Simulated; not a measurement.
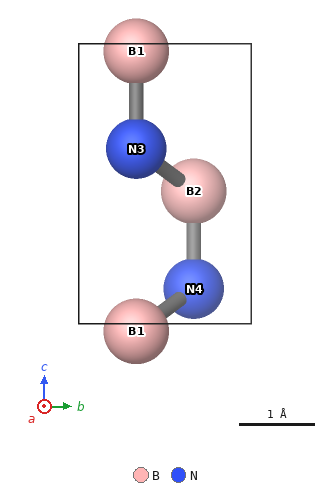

The structure as given in the input (ball-and-stick view of the cell of the calculation, along the a axis; atoms are numbered from 1 in the order of the input).

## Single-point calculation, with input and output: BN

BN (P6₃mc, 4 atoms in the cell), computed with DFT LDA, scalar-relativistic, plane waves, PAW, no spin polarisation.

The structure derives from a Materials Project entry. Figures and captions count atoms from 1; the log counts them from 0 in places.

What the program printed
```
Engine: dft, aarch64-unknown-linux-gnu
Pseudopotentials: kind: paw
Pseudopotential: B, paw, valence charge 3, recommended cutoff 420 eV (normal), B.paw
Pseudopotential: N, paw, valence charge 5, recommended cutoff 420 eV (normal), N.paw
Functional definition: SPW92
  exchange = slater_x
  correlation = pw_c
Crystal: 4 atoms, lattice volume = 23.023 Å³
Basis set: ecut = 520 eV, 601 PW (Γ)
Bands: 12, of which v1, the nominal top of the filled ones, is band 8 counted from 1 (7 counted from 0)
Symmetry: 12 space group operations
Space group: P63mc (ITA 186), of the structure as read, at distance tolerance 2.8e-5 Å
k-points: 76 of 864 (time reversal used)
Non-local potential: B, projectors of the file, l = 0: 2, l = 1: 2, l = 2: 1
Non-local potential: N, projectors of the file, l = 0: 2, l = 1: 2, l = 2: 1
PAW form: soft (Blöchl's): semilocal exchange-correlation on the pseudo side does not see the compensation charge
PAW frozen core: B, regenerated for the run's functional, and the local potential with it (the file was generated under x = pbe(κ = 0.804, μ = 0.2195149727645171), c = pbe(β = 0.06672455060314922))
PAW frozen core: N, regenerated for the run's functional, and the local potential with it (the file was generated under x = pbe(κ = 0.804, μ = 0.2195149727645171), c = pbe(β = 0.06672455060314922))
PAW one-centre angular grid: B, 110 points (default); XC on 64 Gauss nodes
PAW one-centre angular grid: N, 110 points (default); XC on 64 Gauss nodes
Initial density: superposition of atomic densities (neutral atoms: chi_scale 0, normalization atom), corrected by the library's trained network
Initial wavefunctions: pseudopotential atomic-orbital guess
Functional: x = slater, c = lda
SCF iter   1: F=—  HF=-1050.588644 eV  |F-HF|=—  |Δ(HF+E_count)|=         —  Δρ=8.36e-3  dr2=9.41e-3  ethr=1.77e-3  ⟨swp⟩=6.1  Hψ=5222  notcnv=0
preconditioner: auto → none  [insulator: Δε(μ)=3.994 eV  Ē_g=17.124 eV  σ=0.050 eV  W_gap=1.00  n_scr=2 (ndim 8)  ℏωp=31.0 eV  f_vac=0.000  D(μ)=0.00/eV (n_scr^D=0)  ε∞_Penn≈4.3]
SCF iter   2: F=—  HF=-1050.584756 eV  |F-HF|=—  |Δ(HF+E_count)|=   3.89e-3  Δρ=3.82e-3  dr2=1.07e-3  ethr=5.88e-5  ⟨swp⟩=2.6  Hψ=2109  notcnv=0
SCF iter   3: F=—  HF=-1050.584106 eV  |F-HF|=—  |Δ(HF+E_count)|=   6.49e-4  Δρ=1.46e-3  dr2=1.84e-4  ethr=6.67e-6  ⟨swp⟩=2.9  Hψ=1650  notcnv=0
SCF iter   4: F=—  HF=-1050.583973 eV  |F-HF|=—  |Δ(HF+E_count)|=   1.34e-4  Δρ=1.34e-4  dr2=1.04e-6  ethr=1.15e-6  ⟨swp⟩=2.0  Hψ=1447  notcnv=0
SCF iter   5: F=—  HF=-1050.583971 eV  |F-HF|=—  |Δ(HF+E_count)|=   1.14e-6  Δρ=1.42e-5  dr2=1.56e-8  ethr=6.51e-9  ⟨swp⟩=2.2  Hψ=1523  notcnv=0
SCF iter   6: F=-1050.583971 eV  HF=-1050.583971 eV  |F-HF|=1.77e-11  |Δ(HF+E_count)|=   8.09e-9  Δρ=1.17e-6  dr2=9.64e-11  ethr=9.72e-11  ⟨swp⟩=5.1  Hψ=4874  notcnv=0
SCF 1 converged in 6 iterations: F = -1050.583971 eV  dr2 = 9.64e-11
  greatest PAW one-centre occupation: 0.795 electrons in one spin orbital (limit 2), on the N atom at site 3 (counted from 0), in its partial waves of l = 0
```

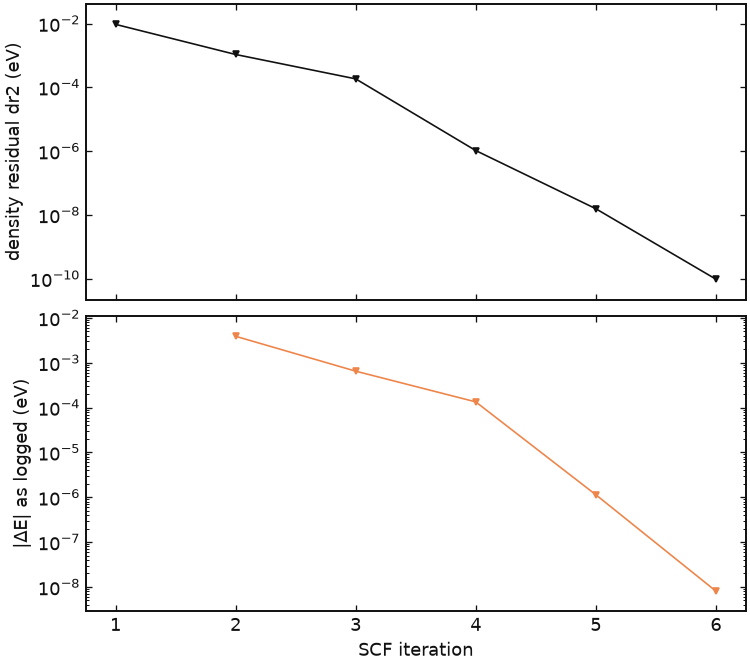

Convergence of the self-consistent field: density residual dr2 and size of the energy change against the SCF iteration. The residual falls at every step.

```
SCF converged after 6 iterations
Free energy (F): -1050.583971 eV
Harris-Foulkes:  -1050.583971 eV  (|F-HF|=1.77e-11)
Internal energy: -1050.583971 eV  (E = F + TS)
E sigma→0 (E₀):  -1050.583971 eV
Fermi energy:    13.733230 eV
--- Per-component energies (eV) ---
  E_band       = 52.262771
  E_kinetic    = 379.011590
  E_local      = -375.652066  (includes V_loc(G=0)·N_el)
  E_nonlocal   = 120.961464
  E_hartree    = 105.324933
  E_xc         = -186.673919
  E_vxc        = -233.061976  (∫ρ·V_xc dr)
  E_paw        = -384.293760  (= ΣΔE_a)
  E_vpaw       = -49.646067  (= ΣTr[D̂ρ^β])
  E_aug_tail   = 0.000013  (compensation charges beyond the density's cutoff)
  E_ewald      = -709.513982
  E_core_change = 0.251757  (= ΣΔE_core)
  E_smearing   = -0.000000  (= −TS)
  E_closure    = 0.000000  (closes the sum)
  Σ components = -1050.583971   (vs F -1050.583971, Δ=0.00e0)
--- Forces (eV/Å), atoms counted from 1 ---
  atom   1  B      0.00000000     0.00000000     7.53385344
  atom   2  B     -0.00000000    -0.00000000     7.53385344
  atom   3  N     -0.00000000    -0.00000000    -7.53385381
  atom   4  N      0.00000000    -0.00000000    -7.53385381
  max |Σ_I F_I| component: 7.41e-7 eV/Å
--- Stress (GPa, compression-positive) ---
      -44.239307       0.000000      -0.000000
        0.000000     -44.239307       0.000000
       -0.000000       0.000000     197.419750
  P = ⅓ Tr σ = 36.3137 GPa (363.137 kbar)
--- Band table (eV; the first three rows and the last of 76) ---
  k-point 0: bands = ["-9.2237", "-3.9309", "0.9799", "7.8752", "7.8752", "9.7342", "11.7180", "11.7180", "18.2375", "18.2375", "18.3903", "20.6039"]
  k-point 1: bands = ["-9.0196", "-4.7191", "2.0148", "8.0690", "8.0690", "9.3443", "11.3563", "11.3563", "18.4590", "18.5187", "18.5187", "20.4196"]
  k-point 2: bands = ["-8.4139", "-6.1331", "4.1069", "8.1733", "8.6294", "8.6294", "10.4853", "10.4853", "18.6986", "19.3011", "19.3011", "19.8563"]
  k-point 75: bands = ["-4.1153", "-4.1153", "1.9379", "1.9379", "3.8886", "3.8886", "8.8493", "8.8493", "22.4184", "22.4184", "22.5780", "22.5780"]
```

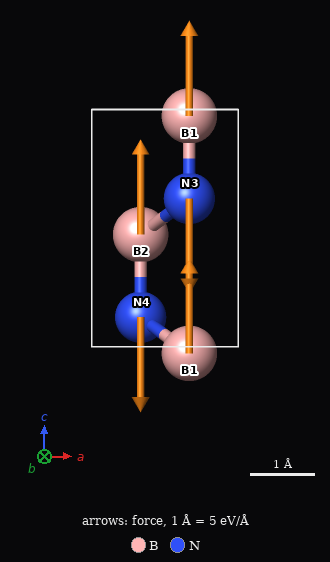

Forces on the atoms as orange arrows (ball-and-stick view of the cell of the calculation, along the b axis; atoms are numbered from 1 in the order of the input). The largest act on N3, N4 (7.53 eV/Å); B1, B2 (7.53 eV/Å). The geometry is not a stationary point of this energy.

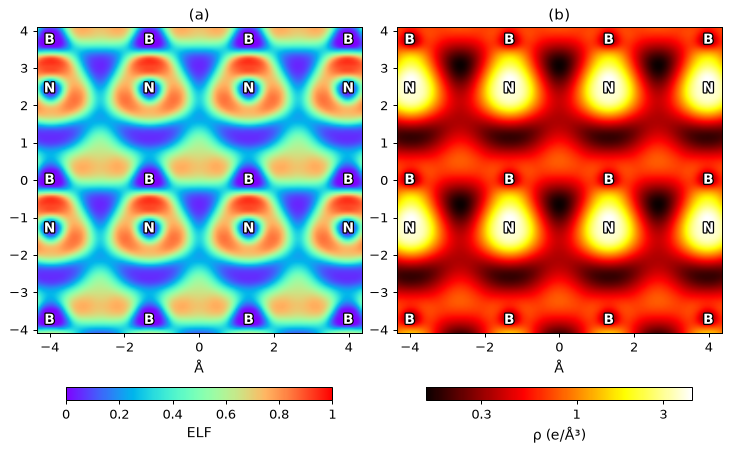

(a) ELF; (b) valence electron density on the (010) plane of the conventional cell. Atoms in the plane: B and N. Away from the nuclei the density in this plane falls to 0.15 e/Å³ at its lowest. The fields are those of the smooth PAW valence density.

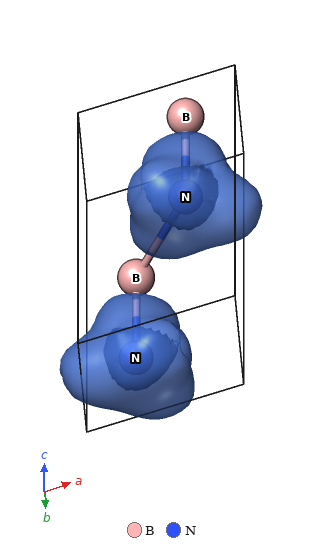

Isosurface of the electron localisation function at 0.7 (blue), seen at an oblique angle. Only the valence region is drawn (cores and ρ < 0.01 e/Å³ removed). Sticks mark near contacts. The outline is the cell set on symmetry axes. Values along the shortest contacts: B–N (1.30 Å): the ELF peaks at about 0.95 between the atoms (inside overlapping PAW spheres, so only a guide) (a polar covalent bond).

This output came from the following input.

The input
```yaml
crystal:
  lattice:
    - [2.6638252772, 0.0, 0.0]
    - [-1.3319126386, 2.3069403613, 0.0]
    - [0.0, 0.0, 3.7464038698]
  atoms:
    - { symbol: B, position: [0.6666666667, 0.3333333333, 0.972764011] }
    - { symbol: B, position: [0.3333333333, 0.6666666667, 0.472764011] }
    - { symbol: "N", position: [0.6666666667, 0.3333333333, 0.625291269] }
    - { symbol: "N", position: [0.3333333333, 0.6666666667, 0.125291269] }
basis:
  ecutwfc: 520.0
kpoints:
  mp_grid: { grid: [12, 12, 6] }
hamiltonian:
  xc: lda
  pseudopotentials: { kind: paw }
scf:
  occupations: { method: gaussian, width: 0.05 }
output:
  forces: true
  stress: true
  eigenvalues: true
  write_density: true
  write_potential: true
  elf: true
  volumetric_format: npy
```

Launch command:
```bash
dft run input.yaml --threads 1 --pin off --max-ram 2048MiB --backend cpu --events-out ev --progress --plain --runs-dir out
```

Summary

| quantity | value |
| --- | --- |
| outcome | converged |
| space group (tolerance 0.01 Å) | P6₃mc (186) |
| electrons treated | 16 |
| free energy | −1050.5840 eV |
| Fermi energy | 13.733 eV |
| gap on the k-point mesh | 4.03 eV |
| pressure | 36.31 GPa |
| largest force (length of the vector) | 7.534 eV/Å |
| hardware | 1 thread of Arm Neoverse N1, 98 GiB of memory available, shared host |
| wall time | 6.6 s |
| peak memory | 0.3 GiB |
